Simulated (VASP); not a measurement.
# PrSi: crystal structure

PrSi in the orthorhombic space group Pnma, with a = 8.184 Å, b = 3.923 Å and c = 5.871 Å. Cell and atoms were relaxed with PBEsol+U in VASP.

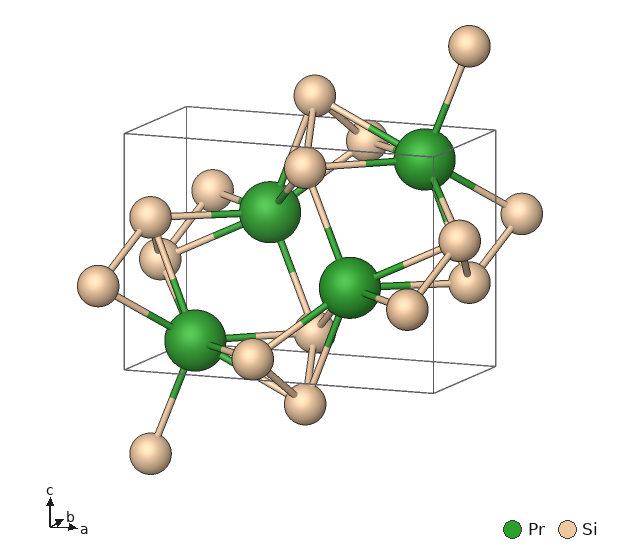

Thin lines mark the conventional cell. Atoms beyond the cell are drawn where they complete the neighbours of those inside.

Each Pr has seven Si neighbours, 3.05–3.21 Å away. Each Si is bound to seven Pr and two Si. The bonds link all atoms into one three-dimensional net.

With 4 formula units in a cell of 188.5 Å³ the density is 5.96 g/cm³.

Measured cost: 31 min on 4 MPI ranks of AMD EPYC 7R43 (Zen 3), shared host (VASP, cell relaxation, PBEsol+U, spin-polarised, PrSi, 8 atoms, k-mesh 3×6×4, cutoff 440 eV).
